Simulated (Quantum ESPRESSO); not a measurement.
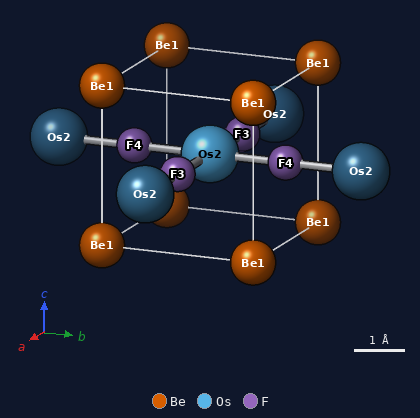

Fig. 1: The structure (ball-and-stick view of the cell of the calculation, seen slightly off an axis; neighbours outside the cell are drawn fainter; atoms are numbered from 1 in the order of the input). An atom can appear more than once, as a periodic image.

**Relaxation of cell and atoms, with input and output: BeOsF$_{2}$ (part 1 of 3)**

The run: relaxation of cell and atoms of BeOsF$_{2}$ (4 atoms in the cell). Method and program: Kohn-Sham DFT of a periodic cell, PW86PBE, GBRV 1.5 PBEsol, no spin polarisation (Quantum ESPRESSO 7.5).

The structure was made by swapping elements on the sites of another compound; it need not be a known phase.

## Input
```
&CONTROL
  calculation = 'vc-relax'
  prefix = 'pwscf'
  outdir = './tmp'
  pseudo_dir = './pseudo'
  tprnfor = .true.
  tstress = .true.
  disk_io = 'low'
  nstep = 40
  forc_conv_thr = 0.0004
  etot_conv_thr = 1d-05
/
&SYSTEM
  ibrav = 0
  nat = 4
  ntyp = 3
  ecutwfc = 45
  ecutrho = 360
  nbnd = 25
  input_dft = 'pw86pbe'
  occupations = 'smearing'
  smearing = 'mv'
  degauss = 0.01469973
/
&ELECTRONS
  conv_thr = 8d-10
  electron_maxstep = 120
  mixing_beta = 0.5
/
&IONS
  ion_dynamics = 'bfgs'
/
&CELL
  cell_dynamics = 'bfgs'
  press = 0
  press_conv_thr = 0.3
/
ATOMIC_SPECIES
Be     9.0122 be_pbesol_v1.4.uspp.F.UPF
Os   190.2300 os_pbesol_v1.2.uspp.F.UPF
F     18.9984 f_pbesol_v1.4.uspp.F.UPF
CELL_PARAMETERS angstrom
   3.3141438700    0.0000000000    0.0000000000
   0.0000000000    3.3141438700    0.0000000000
   0.0000000000    0.0000000000    3.3387970400
ATOMIC_POSITIONS crystal
Be     0.0000000000    0.0000000000    0.0000000000
Os     0.5000000000    0.5000000000    0.5000000000
F      0.0000000000    0.5000000000    0.5000000000
F      0.5000000000    0.0000000000    0.5000000000
K_POINTS automatic
7 7 7 0 0 0
```

Hardware: 1 thread of Intel Xeon (Sapphire Rapids), 16 GiB of memory available, shared host.

Run as:
```bash
OMP_NUM_THREADS=1 pw.x -in pw.in > pw.out
```

## The program's output
```
This program is part of the open-source Quantum ESPRESSO suite
     for quantum simulation of materials; please cite
         "P. Giannozzi et al., J. Phys.:Condens. Matter 21 395502 (2009);
         "P. Giannozzi et al., J. Phys.:Condens. Matter 29 465901 (2017);
         "P. Giannozzi et al., J. Chem. Phys. 152 154105 (2020);
          URL
     in publications or presentations arising from this work. More details at

     IMPORTANT: XC functional enforced from input :
     Exchange-correlation= PW86PBE
                           (   1   4  21   4   0   0   0)
     Any further DFT definition will be discarded
     Please, verify this is what you really want

     Message from routine setup:
     using ibrav=0 with symmetry is DISCOURAGED, use correct ibrav instead

     G-vector sticks info
     --------------------
     sticks:   dense  smooth     PW     G-vecs:    dense   smooth      PW
     Sum        1117     561    177                28483    10035    1743

     Using Slab Decomposition

     bravais-lattice index     =            0
     lattice parameter (alat)  =       6.2628  a.u.
     unit-cell volume          =     247.4739 (a.u.)^3
     number of atoms/cell      =            4
     number of atomic types    =            3
     number of electrons       =        34.00
     number of Kohn-Sham states=           25
     kinetic-energy cutoff     =      45.0000  Ry
     charge density cutoff     =     360.0000  Ry
     scf convergence threshold =      8.0E-10
     mixing beta               =       0.5000
     number of iterations used =            8  plain     mixing
     energy convergence thresh.=      1.0E-05
     force convergence thresh. =      4.0E-04
     press convergence thresh. =      3.0E-01
     Exchange-correlation= PW86PBE
                           (   1   4  21   4   0   0   0)
     nstep                     =           40

     celldm(1)=   6.262824  celldm(2)=   0.000000  celldm(3)=   0.000000
     celldm(4)=   0.000000  celldm(5)=   0.000000  celldm(6)=   0.000000

     crystal axes: (cart. coord. in units of alat)
               a(1) = (   1.000000   0.000000   0.000000 )
               a(2) = (   0.000000   1.000000   0.000000 )
               a(3) = (   0.000000   0.000000   1.007439 )

     reciprocal axes: (cart. coord. in units 2 pi/alat)
               b(1) = (  1.000000  0.000000  0.000000 )
               b(2) = (  0.000000  1.000000  0.000000 )
               b(3) = (  0.000000  0.000000  0.992616 )

     PseudoPot. # 1 for Be read from file:
     be_pbesol_v1.4.uspp.F.UPF
     Pseudo is Ultrasoft, Zval =  4.0
     Generated by new atomic code, or converted to UPF format
     Using radial grid of  769 points,  6 beta functions with:
                l(1) =   0
                l(2) =   0
                l(3) =   0
                l(4) =   1
                l(5) =   1
                l(6) =   2
     Q(r) pseudized with 10 coefficients,  rinner =    1.000   1.000   1.000
                                                       1.000   1.000

     PseudoPot. # 2 for Os read from file:
     os_pbesol_v1.2.uspp.F.UPF
     Pseudo is Ultrasoft + core correction, Zval = 16.0
     Generated by new atomic code, or converted to UPF format
     Using radial grid of  983 points,  8 beta functions with:
                l(1) =   0
                l(2) =   0
                l(3) =   1
                l(4) =   1
                l(5) =   2
                l(6) =   2
                l(7) =   3
                l(8) =   3
     Q(r) pseudized with  8 coefficients,  rinner =    1.150   1.150   1.150
                                                       1.150   1.150   1.150
                                                       1.150

     PseudoPot. # 3 for F  read from file:
     f_pbesol_v1.4.uspp.F.UPF
     Pseudo is Ultrasoft, Zval =  7.0
     Generated by new atomic code, or converted to UPF format
     Using radial grid of  799 points,  4 beta functions with:
                l(1) =   0
                l(2) =   0
                l(3) =   1
                l(4) =   1
     Q(r) pseudized with  8 coefficients,  rinner =    0.950   0.950   0.950

     atomic species   valence    mass     pseudopotential
     Be                4.00     9.01220     Be( 1.00)
     Os               16.00   190.23000     Os( 1.00)
     F                 7.00    18.99840     F ( 1.00)

     16 Sym. Ops., with inversion, found

   Cartesian axes

     site n.     atom                  positions (alat units)
         1        Be     tau(   1) = (   0.0000000   0.0000000   0.0000000  )
         2        Os     tau(   2) = (   0.5000000   0.5000000   0.5037194  )
         3        F      tau(   3) = (   0.0000000   0.5000000   0.5037194  )
         4        F      tau(   4) = (   0.5000000   0.0000000   0.5037194  )

     number of k points=    40  Marzari-Vanderbilt smearing, width (Ry)=  0.0147
                       cart. coord. in units 2pi/alat
        k(    1) = (   0.0000000   0.0000000   0.0000000), wk =   0.0058309
        k(    2) = (   0.0000000   0.0000000   0.1418023), wk =   0.0116618
        k(    3) = (   0.0000000   0.0000000   0.2836046), wk =   0.0116618
        k(    4) = (   0.0000000   0.0000000   0.4254069), wk =   0.0116618
        k(    5) = (   0.0000000   0.1428571   0.0000000), wk =   0.0233236
        k(    6) = (   0.0000000   0.1428571   0.1418023), wk =   0.0466472
        k(    7) = (   0.0000000   0.1428571   0.2836046), wk =   0.0466472
        k(    8) = (   0.0000000   0.1428571   0.4254069), wk =   0.0466472
        k(    9) = (   0.0000000   0.2857143   0.0000000), wk =   0.0233236
        k(   10) = (   0.0000000   0.2857143   0.1418023), wk =   0.0466472
        k(   11) = (   0.0000000   0.2857143   0.2836046), wk =   0.0466472
        k(   12) = (   0.0000000   0.2857143   0.4254069), wk =   0.0466472
        k(   13) = (   0.0000000   0.4285714   0.0000000), wk =   0.0233236
        k(   14) = (   0.0000000   0.4285714   0.1418023), wk =   0.0466472
        k(   15) = (   0.0000000   0.4285714   0.2836046), wk =   0.0466472
        k(   16) = (   0.0000000   0.4285714   0.4254069), wk =   0.0466472
        k(   17) = (   0.1428571   0.1428571   0.0000000), wk =   0.0233236
        k(   18) = (   0.1428571   0.1428571   0.1418023), wk =   0.0466472
        k(   19) = (   0.1428571   0.1428571   0.2836046), wk =   0.0466472
        k(   20) = (   0.1428571   0.1428571   0.4254069), wk =   0.0466472
        k(   21) = (   0.1428571   0.2857143   0.0000000), wk =   0.0466472
        k(   22) = (   0.1428571   0.2857143   0.1418023), wk =   0.0932945
        k(   23) = (   0.1428571   0.2857143   0.2836046), wk =   0.0932945
        k(   24) = (   0.1428571   0.2857143   0.4254069), wk =   0.0932945
        k(   25) = (   0.1428571   0.4285714   0.0000000), wk =   0.0466472
        k(   26) = (   0.1428571   0.4285714   0.1418023), wk =   0.0932945
        k(   27) = (   0.1428571   0.4285714   0.2836046), wk =   0.0932945
        k(   28) = (   0.1428571   0.4285714   0.4254069), wk =   0.0932945
        k(   29) = (   0.2857143   0.2857143   0.0000000), wk =   0.0233236
        k(   30) = (   0.2857143   0.2857143   0.1418023), wk =   0.0466472
        k(   31) = (   0.2857143   0.2857143   0.2836046), wk =   0.0466472
        k(   32) = (   0.2857143   0.2857143   0.4254069), wk =   0.0466472
        k(   33) = (   0.2857143   0.4285714   0.0000000), wk =   0.0466472
        k(   34) = (   0.2857143   0.4285714   0.1418023), wk =   0.0932945
        k(   35) = (   0.2857143   0.4285714   0.2836046), wk =   0.0932945
        k(   36) = (   0.2857143   0.4285714   0.4254069), wk =   0.0932945
        k(   37) = (   0.4285714   0.4285714   0.0000000), wk =   0.0233236
        k(   38) = (   0.4285714   0.4285714   0.1418023), wk =   0.0466472
        k(   39) = (   0.4285714   0.4285714   0.2836046), wk =   0.0466472
        k(   40) = (   0.4285714   0.4285714   0.4254069), wk =   0.0466472

     Dense  grid:    28483 G-vectors     FFT dimensions: (  40,  40,  40)

     Smooth grid:    10035 G-vectors     FFT dimensions: (  27,  27,  27)

     Initial potential from superposition of free atoms

     starting charge      33.4998, renormalised to      34.0000

     negative rho (up, down):  1.287E-01 0.000E+00
     Starting wfcs are   26 randomized atomic wfcs

     Self-consistent Calculation

     iteration #  1     ecut=    45.00 Ry     beta= 0.50
     Davidson diagonalization with overlap
     ethr =  1.00E-02,  avg # of iterations =  4.8

     Threshold (ethr) on eigenvalues was too large:
     Diagonalizing with lowered threshold

     Davidson diagonalization with overlap
     ethr =  5.29E-04,  avg # of iterations =  1.3

     negative rho (up, down):  1.277E-01 0.000E+00

     total energy              =    -323.31399463 Ry
     estimated scf accuracy    <       0.17823258 Ry

     iteration #  2     ecut=    45.00 Ry     beta= 0.50
     Davidson diagonalization with overlap
     ethr =  5.24E-04,  avg # of iterations =  2.3

     negative rho (up, down):  1.260E-01 0.000E+00

     total energy              =    -323.34249282 Ry
     estimated scf accuracy    <       0.01883289 Ry

     iteration #  3     ecut=    45.00 Ry     beta= 0.50
     Davidson diagonalization with overlap
     ethr =  5.54E-05,  avg # of iterations =  3.5

     negative rho (up, down):  1.260E-01 0.000E+00

     total energy              =    -323.34574962 Ry
     estimated scf accuracy    <       0.00630577 Ry

     iteration #  4     ecut=    45.00 Ry     beta= 0.50
     Davidson diagonalization with overlap
     ethr =  1.85E-05,  avg # of iterations =  1.9

     negative rho (up, down):  1.253E-01 0.000E+00

     total energy              =    -323.34661114 Ry
     estimated scf accuracy    <       0.00152801 Ry

     iteration #  5     ecut=    45.00 Ry     beta= 0.50
     Davidson diagonalization with overlap
     ethr =  4.49E-06,  avg # of iterations =  1.8

     negative rho (up, down):  1.251E-01 0.000E+00

     total energy              =    -323.34687469 Ry
     estimated scf accuracy    <       0.00017286 Ry

     iteration #  6     ecut=    45.00 Ry     beta= 0.50
     Davidson diagonalization with overlap
     ethr =  5.08E-07,  avg # of iterations =  1.1

     negative rho (up, down):  1.251E-01 0.000E+00

     total energy              =    -323.34689319 Ry
     estimated scf accuracy    <       0.00000219 Ry

     iteration #  7     ecut=    45.00 Ry     beta= 0.50
     Davidson diagonalization with overlap
     ethr =  6.43E-09,  avg # of iterations =  3.6

     negative rho (up, down):  1.251E-01 0.000E+00

     total energy              =    -323.34689366 Ry
     estimated scf accuracy    <       0.00000005 Ry

     iteration #  8     ecut=    45.00 Ry     beta= 0.50
     Davidson diagonalization with overlap
     ethr =  1.35E-10,  avg # of iterations =  2.1

     negative rho (up, down):  1.251E-01 0.000E+00

     total energy              =    -323.34689367 Ry
     estimated scf accuracy    <          4.7E-09 Ry

     iteration #  9     ecut=    45.00 Ry     beta= 0.50
     Davidson diagonalization with overlap
     ethr =  1.37E-11,  avg # of iterations =  2.0

     negative rho (up, down):  1.251E-01 0.000E+00

     End of self-consistent calculation

          k = 0.0000 0.0000 0.0000 (  1261 PWs)   bands (ev):

   -85.3199 -70.8176 -31.1217 -31.1217 -29.6099 -14.3219 -13.9070   5.8068
     5.8068   5.8316   6.9769   7.2746   7.2746  10.0063  13.1440  14.3859
    14.3859  17.3174  20.6687  21.1267  21.1267  22.2477  25.2356  26.8604
    29.1231

          k = 0.0000 0.0000 0.1418 (  1273 PWs)   bands (ev):

   -85.3200 -70.8174 -31.1209 -31.1209 -29.6202 -14.3120 -13.9017   5.5376
     5.8331   5.8331   6.9046   7.2775   7.2775  10.6949  13.1629  14.1047
    14.1047  17.4805  20.6715  21.1263  21.4594  21.4594  26.0478  27.2468
    29.6394

          k = 0.0000 0.0000 0.2836 (  1270 PWs)   bands (ev):

   -85.3199 -70.8168 -31.1191 -31.1191 -29.6431 -14.2898 -13.8897   5.0299
     5.8941   5.8941   6.7459   7.2842   7.2842  12.3763  13.2060  13.5530
    13.5530  17.8687  19.1806  20.6776  22.0833  22.0833  26.4900  28.2042
    30.6888

          k = 0.0000 0.0000 0.4254 (  1250 PWs)   bands (ev):

   -85.3199 -70.8164 -31.1177 -31.1177 -29.6613 -14.2719 -13.8801   4.7062
     5.9451   5.9451   6.6221   7.2896   7.2896  13.1664  13.1664  13.2410
    14.5734  16.9171  18.2826  20.6826  22.4777  22.4777  26.1093  29.1023
    29.5202

          k = 0.0000 0.1429 0.0000 (  1281 PWs)   bands (ev):

   -85.3200 -70.8167 -31.1993 -31.1190 -29.6070 -14.1769 -13.6093   5.2717
     5.5103   5.7011   6.3464   6.7680   7.1541  10.2391  13.9127  14.4174
    15.0907  17.1738  20.5844  21.3082  21.5868  22.1622  25.4688  27.9966
    29.3154

          k = 0.0000 0.1429 0.1418 (  1275 PWs)   bands (ev):

   -85.3200 -70.8165 -31.1984 -31.1182 -29.6172 -14.1678 -13.6032   5.2794
     5.4414   5.5365   6.3604   6.6735   7.1575  10.9003  13.9283  14.1550
    14.7940  17.4206  20.8746  21.1490  21.5665  21.6274  26.2786  28.3578
    29.4827

          k = 0.0000 0.1429 0.2836 (  1273 PWs)   bands (ev):

   -85.3199 -70.8159 -31.1965 -31.1164 -29.6400 -14.1474 -13.5893   4.9406
     5.3402   5.5968   6.3833   6.4768   7.1654  12.5393  13.6270  13.9726
    14.2693  17.9193  19.3381  21.3287  21.7190  21.9997  26.9127  28.9778
    30.0485

          k = 0.0000 0.1429 0.4254 (  1254 PWs)   bands (ev):

   -85.3199 -70.8154 -31.1950 -31.1150 -29.6582 -14.1310 -13.5782   4.6297
     5.3720   5.6470   6.3206   6.4056   7.1718  13.2589  13.8590  14.0037
    14.7693  17.0636  18.4997  21.5237  21.7566  22.2179  26.6270  29.2799
    29.6991

          k = 0.0000 0.2857 0.0000 (  1273 PWs)   bands (ev):

   -85.3199 -70.8146 -31.3678 -31.1128 -29.6005 -14.0978 -12.5823   3.0369
     4.8857   5.2857   5.6692   6.5622   7.0367  10.8124  14.4894  15.5210
    16.4056  16.5981  20.1869  21.8521  22.0396  23.0473  25.7307  29.3348
    29.7651

          k = 0.0000 0.2857 0.1418 (  1269 PWs)   bands (ev):

   -85.3199 -70.8144 -31.3668 -31.1120 -29.6105 -14.0896 -12.5753   3.0437
     4.9111   5.0646   5.7116   6.4062   7.0412  11.4295  14.2644  15.5372
    15.9557  17.1636  20.3589  21.3062  21.8844  23.0914  26.3861  29.4536
    29.8252

          k = 0.0000 0.2857 0.2836 (  1265 PWs)   bands (ev):

   -85.3199 -70.8138 -31.3646 -31.1103 -29.6332 -14.0712 -12.5593   3.0597
     4.6570   4.9690   5.7631   6.1110   7.0517  13.0154  13.8095  15.5407
    15.5745  17.8712  19.7384  20.6767  21.8007  23.0866  27.1654  29.5963
    29.7183

          k = 0.0000 0.2857 0.4254 (  1260 PWs)   bands (ev):

   -85.3199 -70.8133 -31.3628 -31.1089 -29.6512 -14.0564 -12.5464   3.0731
     4.3755   5.0166   5.7961   5.9029   7.0604  13.4827  15.1172  15.3321
    15.6055  17.4127  18.9036  20.5412  21.6301  22.9598  27.1758  29.0631
    30.5085

          k = 0.0000 0.4286 0.0000 (  1250 PWs)   bands (ev):
```

The PW86PBE cell relaxation behind this (4 atoms in its input) took 5.7 min on one thread of Intel Xeon Platinum 8488C (Sapphire Rapids). The machine was shared, so the time is rough.
